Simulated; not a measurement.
# CsC2O2: a trial structure relaxed, part 2 of 3

Where does CsC2O2 go from the start given, CaSi2Ni2 type (I4/mmm, No. 139)?

DFT PBEsol, scalar-relativistic, plane waves, PAW. The steps go on from the part before.

## 3. Coarse relaxation

A COD entry behind a cell of this session may itself be a prediction, so a difference from it is no test against experiment.

File input.yaml:

```yaml
crystal:
  lattice:
    - [-2.1743199634, 2.1743199634, 5.2746482784]
    - [2.1743199634, -2.1743199634, 5.2746482784]
    - [2.1743199634, 2.1743199634, -5.2746482784]
  atoms:
    - { symbol: Cs, position: [0.0, 0.0, 0.0] }
    - { symbol: C, position: [0.3711, 0.3711, 0.0] }
    - { symbol: C, position: [0.6289, 0.6289, 0.0] }
    - { symbol: O, position: [0.25, 0.75, 0.5] }
    - { symbol: O, position: [0.75, 0.25, 0.5] }
basis:
  ecutwfc: 420
kpoints:
  mp_grid: { grid: [6, 6, 6] }
hamiltonian:
  xc: pbesol
scf:
  occupations: { method: gaussian, width: 0.1 }
  lower_state_search: "off"
output:
  forces: true
  stress: true
  eigenvalues: true
relax:
  adjacent_minimum: "off"
  f_tol: 0.04
  max_steps: 70
  cell: { stress_tol: 0.4 }
```

On the command line:

```sh
> dft run input.yaml --threads 1 --pin off --max-ram 2560MiB --backend cpu --events-out ev --progress --plain --runs-dir out
```

Output:

```text
Warning: RAYON_NUM_THREADS=1 ignored (pool sized by the plan → 1); use --threads N
Engine: dft, aarch64-unknown-linux-gnu
Pseudopotentials: kind: paw
Pseudopotential: Cs, paw, valence charge 9, recommended cutoff 420 eV (normal), Cs.paw
Pseudopotential: C, paw, valence charge 4, recommended cutoff 420 eV (normal), C.paw
Pseudopotential: O, paw, valence charge 6, recommended cutoff 420 eV (normal), O.paw
Functional definition: PBEsol
  exchange = pbesol_x
  correlation = pbesol_c
Crystal: 5 atoms, lattice volume = 99.747 Å³
Basis set: ecut = 420 eV, 1945 PW (Γ), exchange–correlation on 90×90×90 points (8 copies of the dense FFT grid, shifted against one another)
Bands: 20, of which v1, the nominal top of the filled ones, is band 15 counted from 1 (14 counted from 0)
Symmetry: 16 space group operations
Space group: I4/mmm (ITA 139), of the structure as read, at distance tolerance 4.6e-5 Å
k-points: 30 of 216
Non-local potential: Cs, projectors of the file, l = 0: 3, l = 1: 2, l = 2: 2, l = 3: 2
Non-local potential: C, projectors of the file, l = 0: 2, l = 1: 2, l = 2: 1
Non-local potential: O, projectors of the file, l = 0: 2, l = 1: 2, l = 2: 1
PAW form: soft (Blöchl's): semilocal exchange-correlation on the pseudo side does not see the compensation charge
PAW frozen core: Cs, regenerated for the run's functional, and the local potential with it (the file was generated under x = pbe(κ = 0.804, μ = 0.2195149727645171), c = pbe(β = 0.06672455060314922))
PAW frozen core: C, regenerated for the run's functional, and the local potential with it (the file was generated under x = pbe(κ = 0.804, μ = 0.2195149727645171), c = pbe(β = 0.06672455060314922))
PAW frozen core: O, regenerated for the run's functional, and the local potential with it (the file was generated under x = pbe(κ = 0.804, μ = 0.2195149727645171), c = pbe(β = 0.06672455060314922))
PAW one-centre angular grid: Cs, 194 points (default); XC on 64 Gauss nodes
PAW one-centre angular grid: C, 110 points (default); XC on 64 Gauss nodes
PAW one-centre angular grid: O, 110 points (default); XC on 64 Gauss nodes
Initial density: superposition of atomic densities (neutral atoms: chi_scale 0, normalization atom), corrected by the library's trained network
Initial wavefunctions: pseudopotential atomic-orbital guess
Functional: x = pbesol(κ = 0.804, μ = 0.12345679012345678), c = pbesol(β = 0.046)
SCF iter   1: F=—  HF=-7183.179715 eV  |F-HF|=—  |Δ(HF+E_count)|=         —  Δρ=2.43e-2  dr2=7.86e-1  ethr=1.77e-3  ⟨swp⟩=6.1  Hψ=2695  notcnv=0
preconditioner: auto → Kerker (q_TF=auto, 2.221 Å⁻¹)  [metal: Δε(μ)=0.012 eV  Ē_g=7.155 eV  σ=0.100 eV  W_gap=0.07  n_scr=14 (ndim 8)  ℏωp=19.3 eV  f_vac=0.000  D(μ)=2.08/eV (n_scr^D=10)]
SCF iter   2: F=—  HF=-7183.125254 eV  |F-HF|=—  |Δ(HF+E_count)|=   5.45e-2  Δρ=1.18e-2  dr2=2.17e-1  ethr=1.77e-3  ⟨swp⟩=1.6  Hψ=872  notcnv=0  defer=3
SCF iter   3: F=—  HF=-7183.110883 eV  |F-HF|=—  |Δ(HF+E_count)|=   1.44e-2  Δρ=1.35e-3  dr2=1.62e-3  ethr=7.47e-4  ⟨swp⟩=1.8  Hψ=638  notcnv=0  defer=17
SCF iter   4: F=—  HF=-7183.111218 eV  |F-HF|=—  |Δ(HF+E_count)|=   3.35e-4  Δρ=4.30e-4  dr2=5.77e-4  ethr=5.58e-6  ⟨swp⟩=2.8  Hψ=1006  notcnv=0  defer=17
SCF iter   5: F=—  HF=-7183.111165 eV  |F-HF|=—  |Δ(HF+E_count)|=   5.31e-5  Δρ=1.81e-4  dr2=5.56e-5  ethr=1.99e-6  ⟨swp⟩=2.7  Hψ=928  notcnv=0  defer=17
SCF iter   6: F=—  HF=-7183.111196 eV  |F-HF|=—  |Δ(HF+E_count)|=   3.12e-5  Δρ=5.36e-5  dr2=3.64e-6  ethr=1.92e-7  ⟨swp⟩=2.7  Hψ=959  notcnv=0  defer=17
SCF iter   7: F=—  HF=-7183.111197 eV  |F-HF|=—  |Δ(HF+E_count)|=   6.38e-7  Δρ=1.06e-5  dr2=3.45e-7  ethr=1.25e-8  ⟨swp⟩=2.6  Hψ=956  notcnv=0  defer=18
SCF iter   8: F=-7183.111197 eV  HF=-7183.111197 eV  |F-HF|=1.72e-8  |Δ(HF+E_count)|=   6.23e-8  Δρ=5.00e-6  dr2=4.97e-8  ethr=3.45e-10  ⟨swp⟩=6.5  Hψ=2322  notcnv=0
SCF 1 converged in 8 iterations: F = -7183.111197 eV  dr2 = 4.97e-8
relax step   1: F+E_penalty+E_count = -7183.11119684 eV  Δ(F+E_penalty+E_count) = +0.000e0 eV  max|allowed force component| = 2.537e0 eV/Å  Δτ_max = 0.0000 Å  P = -16.294 GPa  Ω = 99.747 Å³  (8 SCF iters, dr2 threshold 1.00e-7 eV, accepted)
Crystal: 5 atoms, lattice volume = 89.318 Å³
Basis set: ecut = 420 eV, 1725 PW (Γ), exchange–correlation on 90×90×90 points (8 copies of the dense FFT grid, shifted against one another)
Initial density: handed on by an earlier stage of this run
Initial wavefunctions: those handed on with the density
iter 1 solved again at ethr=1.62e-3 eV; its pass at ethr=3.10e-3 eV (dr2=4.69e-1 eV) is discarded
SCF iter   1: F=—  HF=-7185.339379 eV  |F-HF|=—  |Δ(HF+E_count)|=         —  Δρ=2.19e-2  dr2=4.69e-1  ethr=1.62e-3  ⟨swp⟩=1.0  Hψ=3511  notcnv=0
preconditioner: auto → Kerker (q_TF=auto, 2.262 Å⁻¹)  [metal: Δε(μ)=0.045 eV  Ē_g=8.757 eV  σ=0.100 eV  W_gap=0.25  n_scr=14 (ndim 8)  ℏωp=21.2 eV  f_vac=0.000  D(μ)=2.33/eV (n_scr^D=14)]
SCF iter   2: F=—  HF=-7185.259732 eV  |F-HF|=—  |Δ(HF+E_count)|=   7.96e-2  Δρ=9.29e-3  dr2=1.13e-1  ethr=1.62e-3  ⟨swp⟩=2.0  Hψ=726  notcnv=0
SCF iter   3: F=—  HF=-7185.232994 eV  |F-HF|=—  |Δ(HF+E_count)|=   2.67e-2  Δρ=1.83e-3  dr2=7.84e-3  ethr=3.91e-4  ⟨swp⟩=2.0  Hψ=774  notcnv=0
SCF iter   4: F=—  HF=-7185.230686 eV  |F-HF|=—  |Δ(HF+E_count)|=   2.31e-3  Δρ=5.37e-4  dr2=5.22e-4  ethr=2.70e-5  ⟨swp⟩=2.1  Hψ=1120  notcnv=0
SCF iter   5: F=—  HF=-7185.230642 eV  |F-HF|=—  |Δ(HF+E_count)|=   4.33e-5  Δρ=1.49e-4  dr2=3.36e-5  ethr=1.80e-6  ⟨swp⟩=2.5  Hψ=995  notcnv=0
SCF iter   6: F=—  HF=-7185.230694 eV  |F-HF|=—  |Δ(HF+E_count)|=   5.18e-5  Δρ=4.08e-5  dr2=1.87e-6  ethr=1.16e-7  ⟨swp⟩=2.1  Hψ=900  notcnv=0
SCF iter   7: F=-7185.230696 eV  HF=-7185.230696 eV  |F-HF|=7.25e-8  |Δ(HF+E_count)|=   1.91e-6  Δρ=1.12e-5  dr2=1.15e-7  ethr=1.72e-9  ⟨swp⟩=6.5  Hψ=2720  notcnv=0
SCF 2 converged in 7 iterations: F = -7185.230696 eV  dr2 = 1.15e-7
relax step   2: F+E_penalty+E_count = -7185.23069628 eV  Δ(F+E_penalty+E_count) = -2.119e0 eV  max|allowed force component| = 2.408e0 eV/Å  Δτ_max = 0.1981 Å  P = -16.977 GPa  Ω = 89.318 Å³  energy of the carried Pulay correction = +2.200e-2 eV  (7 SCF iters, dr2 threshold 5.00e-7 eV, accepted)
Crystal: 5 atoms, lattice volume = 79.155 Å³
Basis set: ecut = 420 eV, 1573 PW (Γ), exchange–correlation on 90×90×90 points (8 copies of the dense FFT grid, shifted against one another)
iter 1 solved again at ethr=2.89e-3 eV; its pass at ethr=3.10e-3 eV (dr2=8.39e-1 eV) is discarded
SCF iter   1: F=—  HF=-7187.295559 eV  |F-HF|=—  |Δ(HF+E_count)|=         —  Δρ=3.02e-2  dr2=8.39e-1  ethr=2.89e-3  ⟨swp⟩=1.0  Hψ=3436  notcnv=0
preconditioner: auto → Kerker (q_TF=auto, 2.308 Å⁻¹)  [metal: Δε(μ)=0.008 eV  Ē_g=9.558 eV  σ=0.100 eV  W_gap=0.05  n_scr=14 (ndim 8)  ℏωp=22.5 eV  f_vac=0.000  D(μ)=2.84/eV (n_scr^D=22)]
SCF iter   2: F=—  HF=-7187.171189 eV  |F-HF|=—  |Δ(HF+E_count)|=   1.24e-1  Δρ=1.40e-2  dr2=2.41e-1  ethr=2.89e-3  ⟨swp⟩=1.2  Hψ=606  notcnv=0
SCF iter   3: F=—  HF=-7187.121370 eV  |F-HF|=—  |Δ(HF+E_count)|=   4.98e-2  Δρ=2.46e-3  dr2=1.21e-2  ethr=8.30e-4  ⟨swp⟩=2.0  Hψ=779  notcnv=0  defer=2
SCF iter   4: F=—  HF=-7187.117995 eV  |F-HF|=—  |Δ(HF+E_count)|=   3.38e-3  Δρ=7.64e-4  dr2=8.11e-4  ethr=4.17e-5  ⟨swp⟩=2.2  Hψ=1149  notcnv=0  defer=2
SCF iter   5: F=—  HF=-7187.117903 eV  |F-HF|=—  |Δ(HF+E_count)|=   9.20e-5  Δρ=1.83e-4  dr2=4.67e-5  ethr=2.80e-6  ⟨swp⟩=2.4  Hψ=961  notcnv=0  defer=2
SCF iter   6: F=—  HF=-7187.117945 eV  |F-HF|=—  |Δ(HF+E_count)|=   4.20e-5  Δρ=4.44e-5  dr2=2.04e-6  ethr=1.61e-7  ⟨swp⟩=2.1  Hψ=880  notcnv=0  defer=2
SCF iter   7: F=-7187.117947 eV  HF=-7187.117947 eV  |F-HF|=4.90e-8  |Δ(HF+E_count)|=   1.67e-6  Δρ=1.14e-5  dr2=9.52e-8  ethr=1.72e-9  ⟨swp⟩=6.5  Hψ=2871  notcnv=0
SCF 3 converged in 7 iterations: F = -7187.117947 eV  dr2 = 9.52e-8
relax step   3: F+E_penalty+E_count = -7187.11794706 eV  Δ(F+E_penalty+E_count) = -1.887e0 eV  max|allowed force component| = 1.831e0 eV/Å  Δτ_max = 0.1950 Å  P = -15.187 GPa  Ω = 79.155 Å³  energy of the carried Pulay correction = +4.591e-2 eV  (7 SCF iters, dr2 threshold 5.00e-7 eV, accepted)
[... from here on, the SCF cycles and remarks between the steps are left out ...]
relax step   4: F+E_penalty+E_count = -7188.50428374 eV  Δ(F+E_penalty+E_count) = -1.386e0 eV  max|allowed force component| = 9.715e-1 eV/Å  Δτ_max = 0.1615 Å  P = -10.289 GPa  Ω = 70.397 Å³  energy of the carried Pulay correction = +6.882e-2 eV  (7 SCF iters, dr2 threshold 5.00e-7 eV, accepted)
relax step   5: F+E_penalty+E_count = -7189.35149867 eV  Δ(F+E_penalty+E_count) = -8.472e-1 eV  max|allowed force component| = 2.859e-1 eV/Å  Δτ_max = 0.1065 Å  P = -3.636 GPa  Ω = 64.070 Å³  energy of the carried Pulay correction = +8.689e-2 eV  (7 SCF iters, dr2 threshold 5.00e-7 eV, accepted)
relax step   6: F+E_penalty+E_count = -7189.73712817 eV  Δ(F+E_penalty+E_count) = -3.856e-1 eV  max|allowed force component| = 8.676e-1 eV/Å  Δτ_max = 0.0957 Å  P = +5.128 GPa  Ω = 59.410 Å³  energy of the carried Pulay correction = +1.011e-1 eV  (7 SCF iters, dr2 threshold 5.00e-7 eV, accepted)
relax step   7: F+E_penalty+E_count = -7189.86497568 eV  Δ(F+E_penalty+E_count) = -1.278e-1 eV  max|allowed force component| = 3.111e-1 eV/Å  Δτ_max = 0.0557 Å  P = +3.690 GPa  Ω = 59.498 Å³  energy of the carried Pulay correction = +1.008e-1 eV  (7 SCF iters, dr2 threshold 5.00e-7 eV, accepted)
relax step   8: F+E_penalty+E_count = -7189.95246416 eV  Δ(F+E_penalty+E_count) = -8.749e-2 eV  max|allowed force component| = 1.642e-1 eV/Å  Δτ_max = 0.0241 Å  P = +1.895 GPa  Ω = 60.529 Å³  energy of the carried Pulay correction = +9.762e-2 eV  (6 SCF iters, dr2 threshold 5.00e-7 eV, accepted)
relax step   9: F+E_penalty+E_count = -7189.96100995 eV  Δ(F+E_penalty+E_count) = -8.546e-3 eV  max|allowed force component| = 2.535e-1 eV/Å  Δτ_max = 0.0327 Å  P = -0.504 GPa  Ω = 62.908 Å³  energy of the carried Pulay correction = +9.036e-2 eV  (6 SCF iters, dr2 threshold 5.00e-7 eV, accepted)
relax step  10: F+E_penalty+E_count = -7189.96527133 eV  Δ(F+E_penalty+E_count) = -4.261e-3 eV  max|allowed force component| = 9.405e-2 eV/Å  Δτ_max = 0.0152 Å  P = -0.004 GPa  Ω = 62.479 Å³  energy of the carried Pulay correction = +9.166e-2 eV  (6 SCF iters, dr2 threshold 5.00e-7 eV, accepted)
relax step  11: F+E_penalty+E_count = -7189.96704435 eV  Δ(F+E_penalty+E_count) = -1.773e-3 eV  max|allowed force component| = 2.643e-2 eV/Å  Δτ_max = 0.0018 Å  P = -0.026 GPa  Ω = 62.384 Å³  energy of the carried Pulay correction = +9.194e-2 eV  (6 SCF iters, dr2 threshold 5.00e-7 eV, accepted)
relax step  12: F+E_penalty+E_count = -7189.95808744 eV  Δ(F+E_penalty+E_count) = +8.957e-3 eV  max|allowed force component| = 2.456e-2 eV/Å  Δτ_max = 0.0000 Å  P = -0.249 GPa  Ω = 62.384 Å³  stress off target by 4.62e-1 GPa  SCF on the basis re-selected at this cell (its energy is not comparable with the rows above)  (6 SCF iters)
relax step  13: F+E_penalty+E_count = -7189.95854519 eV  Δ(F+E_penalty+E_count) = -4.577e-4 eV  max|allowed force component| = 1.678e-2 eV/Å  Δτ_max = 0.0016 Å  P = -0.045 GPa  Ω = 62.339 Å³  energy of the carried Pulay correction = -2.606e-5 eV  (6 SCF iters, dr2 threshold 5.00e-7 eV, accepted)
iter 1 solved again at ethr=2.03e-7 eV; its pass at ethr=3.10e-3 eV (dr2=5.89e-5 eV) is discarded
SCF iter   1: F=—  HF=-7189.958563 eV  |F-HF|=—  |Δ(HF+E_count)|=         —  Δρ=1.94e-5  dr2=2.80e-8  ethr=2.03e-7  ⟨swp⟩=3.0  Hψ=4604  notcnv=0
eigensolver tolerance schedule: the retry pair's looser diagonalisation over-reported the residual by 2102.83 of it (diagonalisation noise at 0.16 of the residual, at the tolerance the schedule requests for it); recorded, not acted on — ethr = c·dr2/N_el stays at c = 1.0e-1
preconditioner: auto → none  [insulator: Δε(μ)=0.118 eV  Ē_g=13.292 eV  σ=0.100 eV  W_gap=0.58  n_scr=12 (ndim 8)  ℏωp=25.3 eV  f_vac=0.000  D(μ)=0.88/eV (n_scr^D=2)  ε∞_Penn≈4.6]
SCF iter   2: F=—  HF=-7189.958546 eV  |F-HF|=—  |Δ(HF+E_count)|=   1.74e-5  Δρ=9.41e-6  dr2=5.85e-9  ethr=9.65e-11  ⟨swp⟩=2.6  Hψ=1041  notcnv=0
iter 3 did not close the SCF: its close was put off for the readings that it lacked (scf_convergence_deferred on its scf_iter line)
SCF iter   3: F=-7189.958546 eV  HF=-7189.958546 eV  |F-HF|=1.25e-10  |Δ(HF+E_count)|=   2.31e-8  Δρ=8.38e-7  dr2=3.84e-10  ethr=2.02e-11  ⟨swp⟩=2.1  Hψ=996  notcnv=0
iter 4 did not close the SCF: its close was put off for the readings that it lacked (scf_convergence_deferred on its scf_iter line)
SCF iter   4: F=-7189.958546 eV  HF=-7189.958546 eV  |F-HF|=1.36e-11  |Δ(HF+E_count)|=  5.09e-11  Δρ=2.33e-7  dr2=6.20e-12  ethr=1.32e-12  ⟨swp⟩=2.4  Hψ=872  notcnv=0
iter 5 did not close the SCF: its close was put off for the readings that it lacked (scf_convergence_deferred on its scf_iter line)
SCF iter   5: F=-7189.958546 eV  HF=-7189.958546 eV  |F-HF|=9.09e-13  |Δ(HF+E_count)|=  1.46e-11  Δρ=2.49e-8  dr2=1.32e-13  ethr=1.00e-12  ⟨swp⟩=1.0  Hψ=600  notcnv=0
iter 6 did not close the SCF: its close was put off for the readings that it lacked (scf_convergence_deferred on its scf_iter line)
SCF iter   6: F=-7189.958546 eV  HF=-7189.958546 eV  |F-HF|=1.82e-12  |Δ(HF+E_count)|=  1.82e-12  Δρ=2.65e-9  dr2=2.13e-15  ethr=1.00e-12  ⟨swp⟩=1.0  Hψ=600  notcnv=0
SCF iter   7: F=-7189.958546 eV  HF=-7189.958546 eV  |F-HF|=0.00e0  |Δ(HF+E_count)|=    0.00e0  Δρ=6.84e-10  dr2=1.78e-16  ethr=1.00e-12  ⟨swp⟩=1.2  Hψ=1325  notcnv=0
SCF 14 converged in 7 iterations: F = -7189.958546 eV  dr2 = 1.78e-16
relax step  14: F+E_penalty+E_count = -7189.95854557 eV  Δ(F+E_penalty+E_count) = -3.765e-7 eV  max|allowed force component| = 1.670e-2 eV/Å  Δτ_max = 0.0000 Å  P = -0.044 GPa  Ω = 62.339 Å³  stress off target by 6.32e-2 GPa  SCF on the basis re-selected at this cell (its energy is not comparable with the rows above)  (7 SCF iters)
basis re-selected at this cell: Δ(F+E_penalty+E_count) = -3.765e-7 eV, ΔP = +0.001 GPa vs the last step (what re-selecting the basis moved, of the pressure what is left beyond the Pulay correction that the steps carried, after the strain that the cell walked since its last selection, with what the two solves' SCF thresholds leave and, on support functions, any second-order correction that the steps lacked; it is no measure of the basis error at this ecutwfc). This SCF's stress stands 6.32e-2 GPa from its target on what of the cell is left free (relax.cell.stress_tol is 4.00e-1 GPa) and its largest allowed force component is 1.67e-2 eV/Å (relax.f_tol is 4.00e-2 eV/Å): within both
SCF converged after 7 iterations
Free energy (F): -7189.958546 eV
Harris-Foulkes:  -7189.958546 eV  (|F-HF|=0.00e0)
Internal energy: -7189.954169 eV  (E = F + TS)
E sigma→0 (E₀):  -7189.956357 eV
Entropy (-TS):   -0.004377 eV (-0.875 meV/atom)
Fermi energy:    9.987981 eV
--- Per-component energies (eV) ---
  E_band       = -1.097305
  E_kinetic    = 647.320473
  E_local      = -1246.603609  (includes V_loc(G=0)·N_el)
  E_nonlocal   = 184.209976
  E_hartree    = 470.627674
  E_xc         = -410.827997
  E_vxc        = -428.006990  (∫ρ·V_xc dr)
  E_paw        = -5472.989699  (= ΣΔE_a)
  E_vpaw       = -99.277156  (= ΣTr[D̂ρ^β])
  E_aug_tail   = 0.004652  (compensation charges beyond the density's cutoff)
  E_ewald      = -1361.952576
  E_core_change = 0.256937  (= ΣΔE_core)
  E_smearing   = -0.004377  (= −TS)
  E_closure    = 0.000000  (closes the sum)
  Σ components = -7189.958546   (vs F -7189.958546, Δ=0.00e0)
--- Forces (eV/Å), atoms counted from 1 ---
  atom   1  Cs     0.00000000     0.00000000     0.00000000
  atom   2  C      0.00000000    -0.00000000    -0.01670011
  atom   3  C      0.00000000    -0.00000000     0.01670011
  atom   4  O     -0.00000000     0.00000000     0.00000000
  atom   5  O     -0.00000000    -0.00000000     0.00000000
  max |Σ_I F_I| component: 3.47e-18 eV/Å
--- Stress (GPa, compression-positive) ---
       -0.063204       0.000000       0.000000
        0.000000      -0.063204      -0.000000
        0.000000      -0.000000      -0.006928
  P = ⅓ Tr σ = -0.0444 GPa (-0.444 kbar)
--- Band table (eV; the first three rows and the last of 30) ---
  k-point 0: bands = ["-13.5316", "-12.5104", "-8.7991", "-1.7435", "-0.0327", "-0.0327", "1.6716", "2.2999", "2.2999", "4.7102", "4.7102", "4.8012", "5.8197", "6.4489", "9.5117", "10.8259", "12.7709", "13.5176", "13.5176", "13.7813"]
  k-point 1: bands = ["-13.0959", "-12.2414", "-9.4449", "-2.0366", "-0.6683", "0.9938", "1.3287", "1.4656", "1.6869", "2.6913", "4.5510", "5.9839", "6.6972", "7.7240", "9.9487", "10.5360", "13.2423", "13.8878", "14.6903", "14.7575"]
  k-point 2: bands = ["-12.1166", "-11.5225", "-10.4263", "-3.3040", "-2.0763", "-0.0522", "-0.0278", "0.5156", "3.1969", "4.0133", "4.7208", "6.6042", "6.7356", "8.0589", "11.1364", "11.3107", "12.7385", "13.5697", "14.1675", "14.6586"]
  k-point 29: bands = ["-13.3224", "-12.7835", "-8.7995", "-0.6414", "-0.0878", "-0.0878", "0.3111", "2.4219", "2.4219", "4.6950", "4.6950", "5.5688", "5.8121", "5.8597", "9.7232", "10.1834", "12.5200", "12.9870", "12.9870", "13.6183"]
--- Relaxed structure (12 steps of the walk, 12 accepted, 2 SCFs on fresh bases) ---
  F+E_penalty+E_count = -7189.95854557 eV   max|allowed force component| = 1.670e-2 eV/Å   (the final SCF, on the basis selected at the relaxed cell)
  cell:  # Å, volume = 62.3395 Å³
    - [-1.6673119655570345, 1.6673119655570345, 5.606209229956629]
    - [1.6673119655570345, -1.6673119655570345, 5.606209229956629]
    - [1.6673119655570345, 1.6673119655570345, -5.606209229956629]
  atoms:
    - { symbol: Cs, position: [7.851997100650182e-19, 7.851997100650182e-19, -9.203620518254509e-36] }
    - { symbol: C, position: [0.3049475217758108, 0.3049475217758108, -7.3995357322952965e-34] }
    - { symbol: C, position: [0.6950524782241894, 0.6950524782241894, -7.186854726061169e-34] }
    - { symbol: O, position: [0.25000000000000006, 0.7499999999999999, 0.49999999999999994] }
    - { symbol: O, position: [0.7499999999999999, 0.25000000000000006, 0.49999999999999994] }
```

Run time: 61 s. Hardware: 1 thread of Arm Neoverse V1, shared host; peak memory 0.42 GiB.

The steps of the relaxation:

```csv
step,E - E(step 1) (eV/cell),largest force component (eV/Å),pressure (GPa),volume (Å³)
1,0.0000,2.5371,-16.29,99.75
2,-2.1195,2.4079,-16.98,89.32
3,-4.0067,1.8310,-15.19,79.15
4,-5.3931,0.9715,-10.29,70.40
5,-6.2403,0.2859,-3.64,64.07
6,-6.6259,0.8676,5.13,59.41
7,-6.7538,0.3111,3.69,59.50
8,-6.8413,0.1642,1.90,60.53
9,-6.8498,0.2535,-0.50,62.91
10,-6.8541,0.0940,0.00,62.48
11,-6.8558,0.0264,-0.03,62.38
12,-6.8469,0.0246,-0.25,62.38
13,-6.8473,0.0168,-0.05,62.34
14,-6.8473,0.0167,-0.04,62.34
```

Step 1 is the start. Steps 12, 14 each repeat the geometry before them on a plane-wave basis chosen anew, so the energy can jump there without any move.

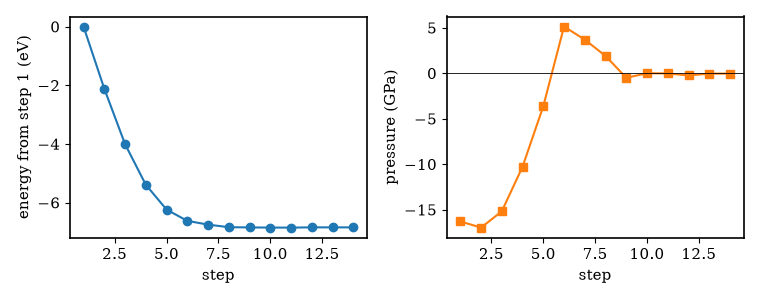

Energy and pressure along the relaxation.

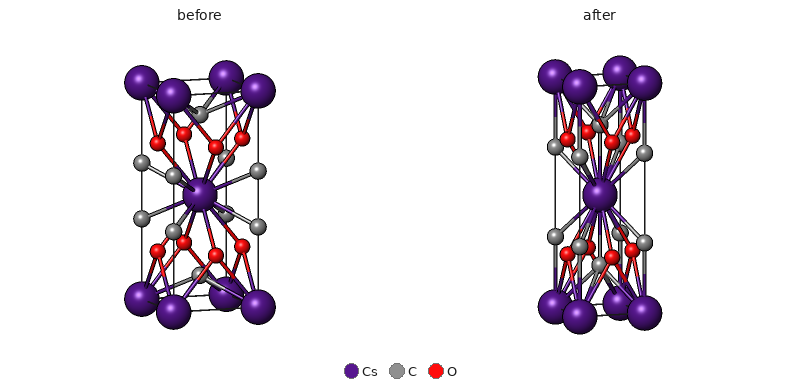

Before and after, at one scale.

Lengths and angles in the start's conventional setting:

|  | before | after | change |
| --- | --- | --- | --- |
| a (Å) | 4.349 | 3.335 | -23.3 % |
| b (Å) | 4.349 | 3.335 | -23.3 % |
| c (Å) | 10.549 | 11.212 | +6.3 % |
| volume (Å³/atom) | 19.95 | 12.47 | -37.5 % |
| shortest distance (Å) | 2.522 | 1.777 | -29.5 % |
| space group (0.01 Å) | I4/mmm | I4/mmm | same |

Forces and stress were held to the start's 16 operations: a distortion of lower symmetry was not tested.

(Continued in part 3 of 3.)
